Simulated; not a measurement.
## C$_{3}$H$_{4}$ClSi: molecular dynamics

System: C$_{3}$H$_{4}$ClSi, multiplicity 2, SMILES [C]#C[SiH](C)Cl.
Method: UKS PBE-d4/6-31G*.

The geometry comes from this level: PBE0-D4/def2-TZVP. Figures and captions count atoms from 1; the log counts them from 0 in places.

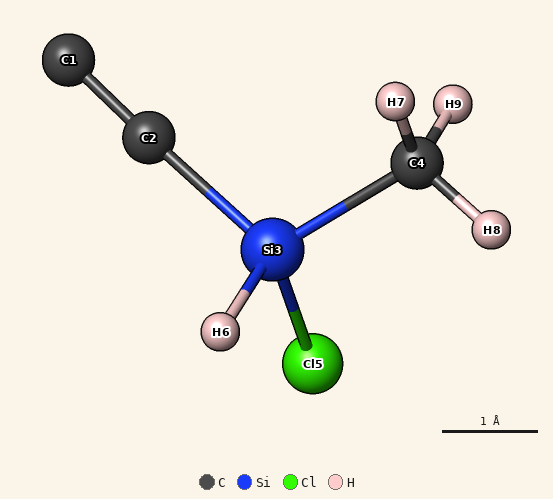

The input geometry (ball-and-stick view, seen at a tilt; atoms are numbered from 1 in the order of the input).

## Results in brief

| quantity | value |
| --- | --- |
| outcome | finished |
| mean temperature over the second half | 294 K |
| trajectory | 30 steps, 15 fs |
| ensemble | nve |
| temperature in the input | 500 K |
| time step | 0.5 fs |
| potential energy (last step) | −23558.7741 eV |
| mean-field energy (last step) | −23558.5490 eV |
| dispersion energy (last step) | −0.2252 eV |
| ⟨S²⟩ (last step) | 0.765 |
| SCF solution under orbital rotations (last step) | stable |
| largest force (length of the vector) (last step) | 1.619 eV/Å |
| dipole moment (last step) | 2.16 D |
| hardware | 4 threads of Arm Neoverse V2, 23 GiB of memory available, shared host |
| wall time | 48 s (CPU time 3 min) |
| peak memory | 0.21 GiB |

## Remarks

So short a trajectory is not equilibrated.

## Input
```yaml
crystal:
  periodic: [false, false, false]
  atoms:
    - {symbol: C, position_ang: [2.706567, -1.363582, 0.002669]}
    - {symbol: C, position_ang: [1.791478, -0.572803, -0.082278]}
    - {symbol: Si, position_ang: [0.377367, 0.581197, -0.146699]}
    - {symbol: C, position_ang: [-1.186786, -0.296413, 0.309828]}
    - {symbol: Cl, position_ang: [0.241499, 1.310621, -2.061506]}
    - {symbol: H, position_ang: [0.675087, 1.724079, 0.744325]}
    - {symbol: H, position_ang: [-1.108745, -0.693567, 1.324994]}
    - {symbol: H, position_ang: [-2.034885, 0.390227, 0.266127]}
    - {symbol: H, position_ang: [-1.372979, -1.126156, -0.374558]}
basis:
  gaussian: {orbitals: "6-31G*"}
magnetization: {spin_polarized: true, initial_magnetization: 1}
hamiltonian: {xc: {name: PBE}, dispersion: d4}
md: {timestep: 0.5 fs, n_steps: 30, ensemble: nve, temperature: 500, initial_velocities: maxwell_boltzmann, seed: 491}
```

Launch command:
```bash
dft run in.yaml --threads 4 --pin off --events-out ev --progress --plain --max-ram 10444MiB
```

## Log
```
Functional definition: PBE
  name "PBE"
  cite "Perdew, Burke & Ernzerhof, Phys. Rev. Lett. 77, 3865 (1996) doi:10.1103/PhysRevLett.77.3865"
  parent pbe
  parameter kappa = 0.804
  parameter beta = 0.06672455060314922
  exchange = pbe_x(kappa = kappa, mu = beta*pi^2/3)
  correlation = pbe_c(beta = beta)
1094 factors; their error is unknown
mean field evaluation 1: about -23539.2726 eV, gradient 5.1e1 eV
mean field evaluation 2: about -23347.3268 eV, gradient 1.4e2 eV
mean field evaluation 4: about -23547.7634 eV, gradient 4.0e1 eV
mean field evaluation 8: about -23558.7682 eV, gradient 1.2e0 eV
mean field evaluation 16: about -23558.7059 eV, gradient 3.0e-3 eV
mean field evaluation 32: about -23556.5987 eV, gradient 1.5e1 eV
mean field -23558.70590213 eV, -865.7664732391 hartree, gradient 8.4e-6 eV, S^2 0.770079; 8 other end points of the search recorded, 0 dependent functions left out
the calculation of the forces begins
reference -23558.70593285 eV, -865.7664743680 hartree; 27, 26 occupied and 64, 65 virtual orbitals, 1094 factors
md step     0: t =     0.00 fs  T =   500.0 K  F+E_penalty+E_count = -23558.93511095 eV  E_kin = 0.452410 eV  conserved = -23558.48270096 eV  (150 SCF iters)
these checks for a lower state are left out or cut short: starts, cluster_reference, orbital_swaps, neighbouring_geometries, increment
1094 factors; their error is unknown
mean field evaluation 64: about -23558.6931 eV, gradient 8.7e-5 eV
mean field -23558.69306413 eV, -865.7660014512 hartree, gradient 2.5e-5 eV, S^2 0.770098; 0 other end points of the search recorded, 0 dependent functions left out
the calculation of the forces begins
reference -23558.69309489 eV, -865.7660025814 hartree; 27, 26 occupied and 64, 65 virtual orbitals, 1094 factors
md step     1: t =     0.50 fs  T =   486.1 K  F+E_penalty+E_count = -23558.92225991 eV  E_kin = 0.439820 eV  conserved = -23558.48244032 eV  (44 SCF iters, 3 dispersion substeps)
[... from here on the SCF iterations and repeated set-up lines of each step are left out, up to the last step ...]
md step     2: t =     1.00 fs  T =   462.6 K  F+E_penalty+E_count = -23558.90059517 eV  E_kin = 0.418587 eV  conserved = -23558.48200812 eV  (44 SCF iters, 3 dispersion substeps)
md step     3: t =     1.50 fs  T =   436.9 K  F+E_penalty+E_count = -23558.87686941 eV  E_kin = 0.395299 eV  conserved = -23558.48157061 eV  (44 SCF iters, 3 dispersion substeps)
md step     4: t =     2.00 fs  T =   416.1 K  F+E_penalty+E_count = -23558.85782574 eV  E_kin = 0.376498 eV  conserved = -23558.48132821 eV  (46 SCF iters, 3 dispersion substeps)
md step     5: t =     2.50 fs  T =   404.3 K  F+E_penalty+E_count = -23558.84718775 eV  E_kin = 0.365792 eV  conserved = -23558.48139590 eV  (43 SCF iters, 3 dispersion substeps)
md step     6: t =     3.00 fs  T =   400.3 K  F+E_penalty+E_count = -23558.84394442 eV  E_kin = 0.362219 eV  conserved = -23558.48172506 eV  (46 SCF iters, 3 dispersion substeps)
md step     7: t =     3.50 fs  T =   398.9 K  F+E_penalty+E_count = -23558.84306726 eV  E_kin = 0.360933 eV  conserved = -23558.48213391 eV  (46 SCF iters, 3 dispersion substeps)
md step     8: t =     4.00 fs  T =   393.2 K  F+E_penalty+E_count = -23558.83821109 eV  E_kin = 0.355787 eV  conserved = -23558.48242406 eV  (48 SCF iters, 3 dispersion substeps)
md step     9: t =     4.50 fs  T =   378.2 K  F+E_penalty+E_count = -23558.82472900 eV  E_kin = 0.342247 eV  conserved = -23558.48248227 eV  (50 SCF iters, 3 dispersion substeps)
md step    10: t =     5.00 fs  T =   352.7 K  F+E_penalty+E_count = -23558.80147111 eV  E_kin = 0.319162 eV  conserved = -23558.48230872 eV  (53 SCF iters, 3 dispersion substeps)
md step    11: t =     5.50 fs  T =   319.3 K  F+E_penalty+E_count = -23558.77088384 eV  E_kin = 0.288901 eV  conserved = -23558.48198256 eV  (53 SCF iters, 3 dispersion substeps)
md step    12: t =     6.00 fs  T =   283.2 K  F+E_penalty+E_count = -23558.73787064 eV  E_kin = 0.256262 eV  conserved = -23558.48160828 eV  (54 SCF iters, 3 dispersion substeps)
md step    13: t =     6.50 fs  T =   250.8 K  F+E_penalty+E_count = -23558.70819235 eV  E_kin = 0.226914 eV  conserved = -23558.48127836 eV  (55 SCF iters, 3 dispersion substeps)
md step    14: t =     7.00 fs  T =   227.6 K  F+E_penalty+E_count = -23558.68699927 eV  E_kin = 0.205942 eV  conserved = -23558.48105725 eV  (56 SCF iters, 3 dispersion substeps)
md step    15: t =     7.50 fs  T =   217.5 K  F+E_penalty+E_count = -23558.67777230 eV  E_kin = 0.196791 eV  conserved = -23558.48098096 eV  (55 SCF iters, 3 dispersion substeps)
md step    16: t =     8.00 fs  T =   221.8 K  F+E_penalty+E_count = -23558.68171528 eV  E_kin = 0.200654 eV  conserved = -23558.48106117 eV  (52 SCF iters, 3 dispersion substeps)
md step    17: t =     8.50 fs  T =   239.0 K  F+E_penalty+E_count = -23558.69755034 eV  E_kin = 0.216262 eV  conserved = -23558.48128815 eV  (53 SCF iters, 3 dispersion substeps)
md step    18: t =     9.00 fs  T =   265.3 K  F+E_penalty+E_count = -23558.72168023 eV  E_kin = 0.240051 eV  conserved = -23558.48162957 eV  (51 SCF iters, 3 dispersion substeps)
md step    19: t =     9.50 fs  T =   294.8 K  F+E_penalty+E_count = -23558.74873790 eV  E_kin = 0.266713 eV  conserved = -23558.48202523 eV  (54 SCF iters, 3 dispersion substeps)
md step    20: t =    10.00 fs  T =   320.7 K  F+E_penalty+E_count = -23558.77258039 eV  E_kin = 0.290195 eV  conserved = -23558.48238585 eV  (52 SCF iters, 3 dispersion substeps)
md step    21: t =    10.50 fs  T =   337.2 K  F+E_penalty+E_count = -23558.78772083 eV  E_kin = 0.305116 eV  conserved = -23558.48260445 eV  (52 SCF iters, 3 dispersion substeps)
md step    22: t =    11.00 fs  T =   340.8 K  F+E_penalty+E_count = -23558.79098737 eV  E_kin = 0.308398 eV  conserved = -23558.48258922 eV  (51 SCF iters, 3 dispersion substeps)
md step    23: t =    11.50 fs  T =   332.2 K  F+E_penalty+E_count = -23558.78287639 eV  E_kin = 0.300560 eV  conserved = -23558.48231635 eV  (51 SCF iters, 3 dispersion substeps)
md step    24: t =    12.00 fs  T =   316.0 K  F+E_penalty+E_count = -23558.76781568 eV  E_kin = 0.285941 eV  conserved = -23558.48187454 eV  (48 SCF iters, 3 dispersion substeps)
md step    25: t =    12.50 fs  T =   299.8 K  F+E_penalty+E_count = -23558.75273151 eV  E_kin = 0.271279 eV  conserved = -23558.48145256 eV  (46 SCF iters, 3 dispersion substeps)
md step    26: t =    13.00 fs  T =   290.6 K  F+E_penalty+E_count = -23558.74415749 eV  E_kin = 0.262907 eV  conserved = -23558.48125057 eV  (48 SCF iters, 3 dispersion substeps)
md step    27: t =    13.50 fs  T =   291.6 K  F+E_penalty+E_count = -23558.74522669 eV  E_kin = 0.263867 eV  conserved = -23558.48136012 eV  (48 SCF iters, 3 dispersion substeps)
md step    28: t =    14.00 fs  T =   301.3 K  F+E_penalty+E_count = -23558.75429597 eV  E_kin = 0.272588 eV  conserved = -23558.48170837 eV  (48 SCF iters, 3 dispersion substeps)
md step    29: t =    14.50 fs  T =   313.8 K  F+E_penalty+E_count = -23558.76601914 eV  E_kin = 0.283908 eV  conserved = -23558.48211140 eV  (49 SCF iters, 3 dispersion substeps)
these checks for a lower state are left out or cut short: starts, cluster_reference, orbital_swaps, neighbouring_geometries, increment
1094 factors; their error is unknown
mean field evaluation 352: about -23558.5489 eV, gradient 2.4e-5 eV
mean field -23558.54892733 eV, -865.7607045213 hartree, gradient 2.4e-5 eV, S^2 0.765479; 0 other end points of the search recorded, 0 dependent functions left out
the calculation of the forces begins
reference -23558.54895811 eV, -865.7607056526 hartree; 27, 26 occupied and 64, 65 virtual orbitals, 1094 factors
1094 factors; their error is unknown
mean field evaluation 384: about -23558.5489 eV, gradient 2.5e-5 eV
mean field evaluation 416: about -23558.5335 eV, gradient 1.4e0 eV
mean field -23558.54892733 eV, -865.7607045213 hartree, gradient 2.4e-5 eV, S^2 0.765479; 9 other end points of the search recorded, 0 dependent functions left out
the calculation of the forces begins
reference -23558.54895811 eV, -865.7607056526 hartree; 27, 26 occupied and 64, 65 virtual orbitals, 1094 factors
md step    30: t =    15.00 fs  T =   322.4 K  F+E_penalty+E_count = -23558.77409902 eV  E_kin = 0.291710 eV  conserved = -23558.48238887 eV  (150 SCF iters, 3 dispersion substeps)
```

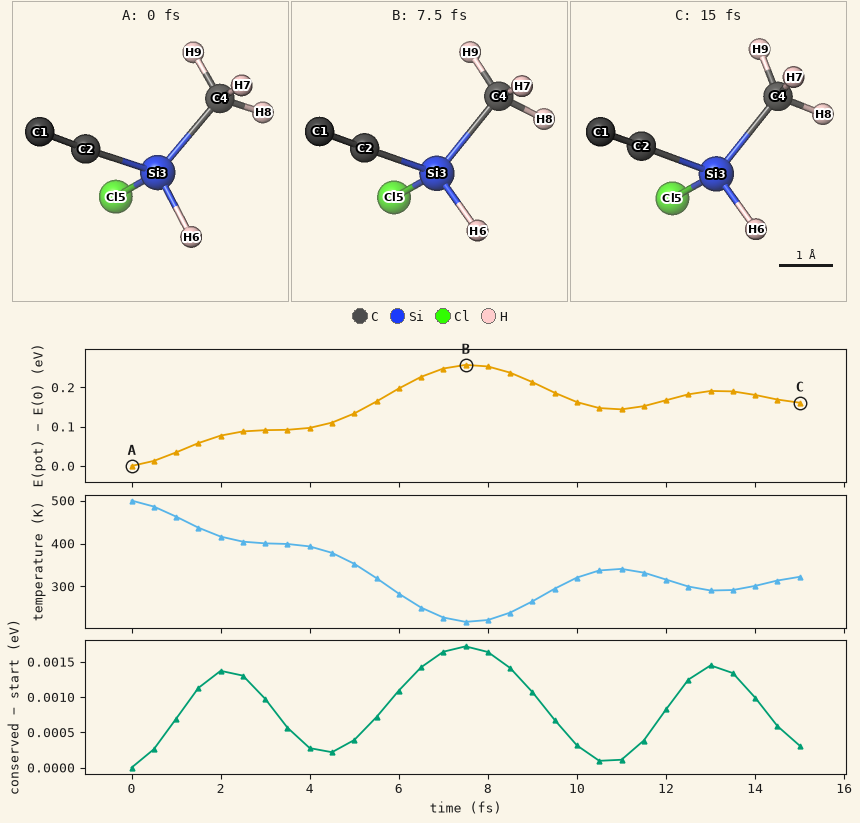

Frames of the molecular dynamics (ball-and-stick, seen at a tilt) above the curves, on which the letters mark them. The trajectory kept here has 31 frames over 15 fs. The temperature starts at 500 K, ranges from 217 to 500 K and averages 294 K over the second half. The potential energy ends 0.161 eV above its first value. The conserved quantity stays within 0.0017 eV. After an unweighted best fit of the last frame on the first, the root-mean-square displacement is 0.12 Å.

```
Total energy: -23558.77412981 eV, -865.7689805598 hartree
Atom 0 at     2.711266    -1.378046     0.105092 Å, force     0.793624    -0.594685     0.194305 eV/Å
Atom 1 at     1.775116    -0.623221    -0.151578 Å, force    -0.845300     0.902769    -0.214844 eV/Å
Atom 2 at     0.388466     0.597139    -0.118566 Å, force    -0.204256    -1.370024    -0.837448 eV/Å
Atom 3 at    -1.174024    -0.353907     0.363610 Å, force     0.191412    -0.184193    -0.017953 eV/Å
Atom 4 at     0.235246     1.350033    -2.125327 Å, force     0.046411    -0.112949     1.105081 eV/Å
Atom 5 at     0.610961     1.569319     0.959790 Å, force     0.218765     0.678881    -0.025412 eV/Å
Atom 6 at    -1.040535    -0.902653     1.320131 Å, force     0.069797     0.547737     0.036552 eV/Å
Atom 7 at    -1.974342     0.381038     0.420215 Å, force    -0.485547     0.297212     0.415427 eV/Å
Atom 8 at    -1.540031    -1.125141    -0.314126 Å, force     0.215094    -0.164750    -0.655707 eV/Å
Dipole moment:    -0.296448    -0.069504     0.330627 e Å
```

## Trajectory as extended XYZ (Å, eV, eV/Å), 11 of the 31 frames kept, from step=0 to step=30
```
9
Properties=species:S:1:pos:R:3:forces:R:3 step=0 time_fs=0.0 energy=-23558.93511 temperature=500.0
C     2.7066   -1.3636    0.0027    1.6409  -1.4245   0.1646
C     1.7915   -0.5728   -0.0823   -1.4896   1.3185  -0.1565
Si    0.3774    0.5812   -0.1467    0.2621  -0.1536   0.2419
C    -1.1868   -0.2964    0.3098   -0.0415   0.0042  -0.0023
Cl    0.2415    1.3106   -2.0615   -0.0522   0.2207  -0.5222
H     0.6751    1.7241    0.7443    0.0505   0.2382   0.1648
H    -1.1087   -0.6936    1.3250    0.0086  -0.1339   0.3229
H    -2.0349    0.3902    0.2661   -0.2989   0.2042  -0.0058
H    -1.3730   -1.1262   -0.3746   -0.0798  -0.2737  -0.2073
9
Properties=species:S:1:pos:R:3:forces:R:3 step=3 time_fs=1.5 energy=-23558.87687 temperature=436.9
C     2.7067   -1.3653    0.0130    1.4326  -1.2290   0.1637
C     1.7879   -0.5764   -0.0886   -1.2559   1.1364  -0.1866
Si    0.3785    0.5836   -0.1459    0.1968  -0.1658   0.4522
C    -1.1882   -0.3105    0.3153    1.0002   0.8207   0.8925
Cl    0.2409    1.3142   -2.0684   -0.0404   0.2097  -0.3069
H     0.6662    1.6934    0.8085    0.0316   0.1642  -0.0816
H    -1.1074   -0.6751    1.3478    0.0530  -0.3140   0.0383
H    -1.9904    0.3967    0.2983   -1.0057   0.7003  -0.1308
H    -1.3633   -1.0820   -0.3859   -0.4122  -1.3226  -0.8409
9
Properties=species:S:1:pos:R:3:forces:R:3 step=6 time_fs=3.0 energy=-23558.84394 temperature=400.3
C     2.7094   -1.3691    0.0236    0.7601  -0.6337   0.1013
C     1.7821   -0.5780   -0.0952   -0.5132   0.5119  -0.1553
Si    0.3797    0.5858   -0.1447    0.1173  -0.0902   0.6797
C    -1.1879   -0.3231    0.3223    1.0631   1.1640   0.9978
Cl    0.2403    1.3179   -2.0756   -0.0309   0.1913  -0.0984
H     0.6580    1.6662    0.8709    0.0025   0.0561  -0.3603
H    -1.1049   -0.6633    1.3713    0.0672  -0.4426  -0.3025
H    -1.9663    0.4172    0.3278   -0.9566   0.5593  -0.2146
H    -1.3621   -1.0645   -0.4139   -0.5094  -1.3162  -0.6478
9
Properties=species:S:1:pos:R:3:forces:R:3 step=9 time_fs=4.5 energy=-23558.82473 temperature=378.2
C     2.7134   -1.3741    0.0344   -0.0668   0.1014  -0.0006
C     1.7754   -0.5787   -0.1021    0.3937  -0.2811  -0.0863
Si    0.3811    0.5880   -0.1430    0.0248  -0.0140   0.8428
C    -1.1859   -0.3337    0.3309    0.3338   1.1376   0.1436
Cl    0.2397    1.3217   -2.0827   -0.0233   0.1646   0.1020
H     0.6499    1.6402    0.9255   -0.0191  -0.0112  -0.5953
H    -1.1010   -0.6609    1.3885    0.0598  -0.5312  -0.4965
H    -1.9619    0.4488    0.3526   -0.3423  -0.1426  -0.2798
H    -1.3715   -1.0738   -0.4544   -0.3607  -0.4235   0.3700
9
Properties=species:S:1:pos:R:3:forces:R:3 step=12 time_fs=6.0 energy=-23558.73787 temperature=283.2
C     2.7174   -1.3789    0.0452   -0.7267   0.7062  -0.0993
C     1.7694   -0.5798   -0.1092    1.1023  -0.9456  -0.0201
Si    0.3825    0.5902   -0.1407   -0.0588  -0.0024   0.8871
C    -1.1832   -0.3423    0.3398   -0.3897   1.1082  -0.8068
Cl    0.2391    1.3256   -2.0898   -0.0177   0.1312   0.2924
H     0.6414    1.6141    0.9675   -0.0236   0.0001  -0.7306
H    -1.0958   -0.6700    1.3954    0.0472  -0.5746  -0.4825
H    -1.9649    0.4774    0.3715    0.2246  -0.8080  -0.3075
H    -1.3885   -1.0925   -0.4872   -0.1577   0.3849   1.2673
9
Properties=species:S:1:pos:R:3:forces:R:3 step=15 time_fs=7.5 energy=-23558.67777 temperature=217.5
C     2.7201   -1.3824    0.0558   -1.0525   1.0239  -0.1630
C     1.7654   -0.5827   -0.1163    1.4271  -1.2869   0.0210
Si    0.3838    0.5923   -0.1377   -0.1166  -0.1062   0.7849
C    -1.1812   -0.3488    0.3473   -0.7092   1.1158  -1.3365
Cl    0.2384    1.3296   -2.0968   -0.0133   0.0950   0.4704
H     0.6324    1.5882    0.9940   -0.0034   0.0969  -0.7398
H    -1.0896   -0.6913    1.3921    0.0444  -0.5597  -0.3231
H    -1.9637    0.4892    0.3839    0.4404  -1.0818  -0.2724
H    -1.4091   -1.1037   -0.4938   -0.0169   0.7030   1.5585
9
Properties=species:S:1:pos:R:3:forces:R:3 step=18 time_fs=9.0 energy=-23558.72168 temperature=265.3
C     2.7209   -1.3842    0.0661   -1.0662   1.0489  -0.1840
C     1.7639   -0.5878   -0.1233    1.4003  -1.2711   0.0363
Si    0.3850    0.5944   -0.1341   -0.1614  -0.3553   0.5350
C    -1.1804   -0.3533    0.3525   -0.5325   1.0965  -1.2697
Cl    0.2378    1.3337   -2.1034   -0.0066   0.0586   0.6335
H     0.6234    1.5645    1.0048    0.0449   0.2684  -0.6232
H    -1.0824   -0.7245    1.3819    0.0537  -0.4595  -0.1485
H    -1.9537    0.4785    0.3905    0.2561  -0.8875  -0.1668
H    -1.4302   -1.1006   -0.4678    0.0118   0.5010   1.1875
9
Properties=species:S:1:pos:R:3:forces:R:3 step=21 time_fs=10.5 energy=-23558.78772 temperature=337.2
C     2.7198   -1.3841    0.0761   -0.8264   0.8307  -0.1583
C     1.7648   -0.5952   -0.1303    1.0893  -0.9492   0.0215
Si    0.3861    0.5962   -0.1301   -0.2040  -0.7200   0.1654
C    -1.1804   -0.3558    0.3555    0.1640   1.0422  -0.5509
Cl    0.2371    1.3378   -2.1097    0.0049   0.0216   0.7795
H     0.6154    1.5467    1.0023    0.1121   0.4832  -0.4109
H    -1.0741   -0.7675    1.3683    0.0648  -0.2490  -0.0629
H    -1.9387    0.4494    0.3936   -0.2900  -0.2616   0.0050
H    -1.4513   -1.0875   -0.4172   -0.1147  -0.1979   0.2115
9
Properties=species:S:1:pos:R:3:forces:R:3 step=24 time_fs=12.0 energy=-23558.76782 temperature=316.0
C     2.7172   -1.3825    0.0858   -0.3676   0.4158  -0.0783
C     1.7677   -0.6042   -0.1373    0.5337  -0.3905  -0.0310
Si    0.3871    0.5974   -0.1260   -0.2380  -1.1025  -0.2576
C    -1.1802   -0.3565    0.3575    1.0626   0.8961   0.3866
Cl    0.2365    1.3419   -2.1155    0.0197  -0.0179   0.9075
H     0.6099    1.5392    0.9909    0.1785   0.6784  -0.1750
H    -1.0644   -0.8157    1.3533    0.0683   0.0483  -0.0554
H    -1.9302    0.4149    0.3969   -0.9388   0.5001   0.2103
H    -1.4750   -1.0790   -0.3624   -0.3182  -1.0278  -0.9071
9
Properties=species:S:1:pos:R:3:forces:R:3 step=27 time_fs=13.5 energy=-23558.74523 temperature=291.6
C     2.7140   -1.3802    0.0954    0.2298  -0.1102   0.0507
C     1.7716   -0.6140   -0.1443   -0.1753   0.2879  -0.1185
Si    0.3879    0.5978   -0.1220   -0.2424  -1.3583  -0.6242
C    -1.1781   -0.3556    0.3601    1.2185   0.4456   0.5946
Cl    0.2359    1.3460   -2.1207    0.0344  -0.0622   1.0165
H     0.6081    1.5461    0.9757    0.2200   0.7664  -0.0208
H    -1.0532   -0.8628    1.3371    0.0676   0.3446  -0.0381
H    -1.9411    0.3904    0.4047   -1.1001   0.7655   0.3713
H    -1.5052   -1.0913   -0.3258   -0.2525  -1.0794  -1.2314
9
Properties=species:S:1:pos:R:3:forces:R:3 step=30 time_fs=15.0 energy=-23558.77410 temperature=322.4
C     2.7113   -1.3780    0.1051    0.7936  -0.5947   0.1943
C     1.7751   -0.6232   -0.1516   -0.8453   0.9028  -0.2148
Si    0.3885    0.5971   -0.1186   -0.2043  -1.3700  -0.8374
C    -1.1740   -0.3539    0.3636    0.1914  -0.1842  -0.0180
Cl    0.2352    1.3500   -2.1253    0.0464  -0.1129   1.1051
H     0.6110    1.5693    0.9598    0.2188   0.6789  -0.0254
H    -1.0405   -0.9027    1.3201    0.0698   0.5477   0.0366
H    -1.9743    0.3810    0.4202   -0.4855   0.2972   0.4154
H    -1.5400   -1.1251   -0.3141    0.2151  -0.1648  -0.6557
```
